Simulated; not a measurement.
# FCI/6-311G(d,p) run of NH (imidogen)

Aim: the vertical electron affinity of NH (imidogen) at FCI/6-311G**, from 2 runs. 

Program for the calculation: unnamed code.

56 further runs of the same task are left out: 56 set aside as unsound or not needed.

**Experimental background.**

Q: What is the bond length?
A: The isotope-independent Born–Oppenheimer equilibrium distance is 103.606721 ± 0.000013 pm, derived from a Dunham analysis of rotational and ro-vibrational data for NH, ¹⁵NH, ND and ¹⁵ND [1].

Q: What are the rotational constants of ¹⁵ND?
A: Millimetre and submillimetre-wave spectroscopy of a discharge in ¹⁵N₂, D₂ and argon, in a cell cooled by liquid nitrogen, gives B₀ = 261083.4809 ± 0.0096 MHz and B₁ = 253597.797 ± 0.024 MHz, with 1σ statistical errors [1]. Zero-point motion places B₀ about 1.4 % below the equilibrium constant, as half the step from B₀ to B₁ shows.

Q: How large is the spin-spin splitting?
A: For ¹⁵ND in v = 0, the same spectra give the electron spin-spin parameter λ₀ = 27544.852 ± 0.022 MHz [1]; the zero-field splitting D is 2λ.

Q: What are the hyperfine constants?
A: In v = 0 of ¹⁵ND, the Fermi contact constants b_F are −26.519 ± 0.020 MHz for ¹⁵N and −10.062 ± 0.021 MHz for D, and the dipolar constants c are 95.154 ± 0.056 MHz and 14.236 ± 0.078 MHz [1]. The deuterium quadrupole coupling eQq is 0.271 ± 0.093 MHz [1], so its 1σ error is about a third of the value.

Q: Where does NH emit?
A: A peak at 336.0 nm in the optical emission of an Ar/H₂/N₂ hollow cathode discharge is attributed, with reference to earlier work, to the A ³Π–X ³Σ⁻ band [2]. It is the position of an emission band, not a vertical excitation energy.

Sources

[1] "The rotational spectrum of $^{15}$ND. Isotopic-independent Dunham-type analysis of the imidogen radical" (2018, arXiv:1811.02370)
[2] "Generation of Ammonia in a Pulsed Hollow Cathode Discharge Operated in an Ar/H2/N2 Gas Mixture Detected by Fourier Transform Infrared" (2024, doi:10.1021/acssuschemeng.4c08054)

The runs below aren't set against these values.

## 1. Starting point

NH has 2 atoms, charge 0, and is taken as a triplet. As SMILES, `[NH]`. Geometry: the measured bond length.

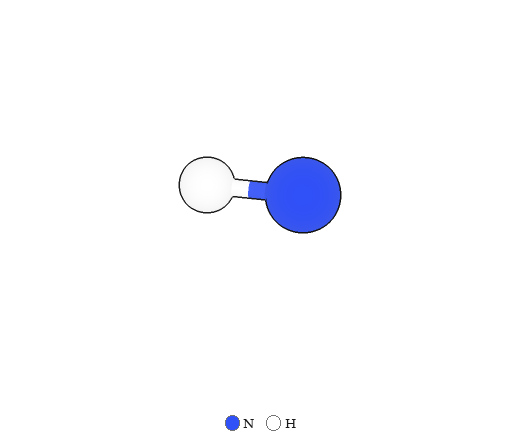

Viewed from a chosen angle; nitrogen blue, hydrogen white.

## 2. The energy at FCI/6-311G(d,p)

File molecule.yaml:

```yaml
crystal:
  periodic: [false, false, false]
  atoms:
    - {symbol: N, position_ang: [0.000000, 0.000000, 0.000000]}
    - {symbol: H, position_ang: [0.000000, 0.000000, 1.036210]}
basis:
  gaussian:
    orbitals: 6-311G_st__st_.json
magnetization:
  spin_polarized: true
  initial_magnetization: 2
correlation:
  method: fci
  frozen_orbitals: {H: 0, "N": 1}
accuracy: high
```

The basis set 6-311G** is read from a file made from the Basis Set Exchange's data (not shown).

Command:

```
$ dft run molecule.yaml --threads 1 --pin off --max-ram 2610MiB --events-out events.jsonl --progress --plain --runs-dir runs
```

Log:

```text
Warning: RAYON_NUM_THREADS=1 ignored (pool sized by the plan → 1); use --threads N
Functional definition: HF
  name "HF"
  exchange = exact_x
  correlation = 0
357 factors; integrals over basis functions are off by at most 3.4e-9 eV
mean field evaluation 1: about -1495.6224 eV, gradient 8.0e0 eV
mean field evaluation 2: about -1495.6222 eV, gradient 8.0e0 eV
mean field evaluation 4: about -1495.9680 eV, gradient 6.3e-1 eV
mean field evaluation 8: about -1495.9714 eV, gradient 2.9e-4 eV
mean field -1495.97141682 eV, -54.9759355622 hartree, gradient 2.3e-8 eV, S^2 2.014491; 0 other end points of the search recorded, 0 dependent functions left out
mean field evaluation 16: about -1495.7746 eV, gradient 7.5e-1 eV
1 core orbitals not correlated: weight in the atoms' cores, before any rotation towards them, 1.000 or more for the frozen orbitals, at most 0.000 for the correlated occupied ones
reference -1495.77457950 eV, -54.9687019240 hartree; 4, 2 occupied and 19, 21 virtual orbitals, 357 factors
state -1499.60565324 eV, -55.1094912872 hartree
Total energy: -1499.60565324 eV, -55.1094912872 hartree
```

Run time: 2.3 s. Hardware: 1 thread of Arm Neoverse V1, shared host; peak memory 0.13 GiB.

## 3. The doublet anion

File run.yaml:

```yaml
crystal:
  periodic: [false, false, false]
  atoms:
    - symbol: N
      position_ang: [0.000000, 0.000000, 0.000000]
    - symbol: H
      position_ang: [0.000000, 0.000000, 1.036210]
basis:
  gaussian:
    orbitals: 6-311G_st__st_.json
total_charge: -1
magnetization:
  spin_polarized: true
  initial_magnetization: 1
correlation:
  method: fci
  frozen_orbitals: {H: 0, "N": 1}
accuracy: high
```

The basis set 6-311G** is read from a file made from the Basis Set Exchange's data (not shown).

Command:

```
$ dft run run.yaml --threads 1 --pin off --max-ram 2610MiB --events-out events.jsonl --progress --plain --runs-dir runs
```

Log, cut to the lines that bear on the results:

```text
Warning: RAYON_NUM_THREADS=1 ignored (pool sized by the plan → 1); use --threads N
[... 2 set-up lines as earlier in the session ...]
[...]
357 factors; integrals over basis functions are off by at most 3.4e-9 eV
[...]
mean field -1493.47425216 eV, -54.8841664537 hartree, gradient 1.1e-8 eV, S^2 0.755392; 7 other end points of the search recorded, 0 dependent functions left out
determinant -1493.47425216 eV, -54.8841664537 hartree, with singles and doubles -1497.99553046 eV, -55.0503203665 hartree
determinant -1491.41710973 eV, -54.8085678638 hartree, with singles and doubles -1495.16677795 eV, -54.9463656290 hartree
determinant -1490.78747885 eV, -54.7854293556 hartree, with singles and doubles -1494.80167950 eV, -54.9329485085 hartree
1 core orbitals not correlated: weight in the atoms' cores, before any rotation towards them, 1.000 or more for the frozen orbitals, at most 0.000 for the correlated occupied ones
reference -1493.38335743 eV, -54.8808261338 hartree; 4, 3 occupied and 19, 20 virtual orbitals, 357 factors
state -1498.09814324 eV, -55.0540913167 hartree
Total energy: -1498.09814324 eV, -55.0540913167 hartree
```

Wall time 33 s (1 thread of Arm Neoverse V1, shared host); peak memory 0.54 GiB.

## 4. Results

Level: FCI/6-311G**, 1 core orbital frozen.

| quantity | value |
| --- | --- |
| triplet NH: total energy | -55.10949 Eh |
| triplet NH: correlation energy (1 core orbital frozen) | -140.8 mEh |
| doublet anion: total energy | -55.05409 Eh |
| doublet anion: correlation energy (1 core orbital frozen) | -173.3 mEh |
| vertical electron affinity (to the doublet anion) | -1.508 eV |

What this shows: The anion lies 1.51 eV (145 kJ/mol) above the neutral: the electron isn't bound at this level, and such a value depends on the basis. Without diffuse functions anions come out too high.
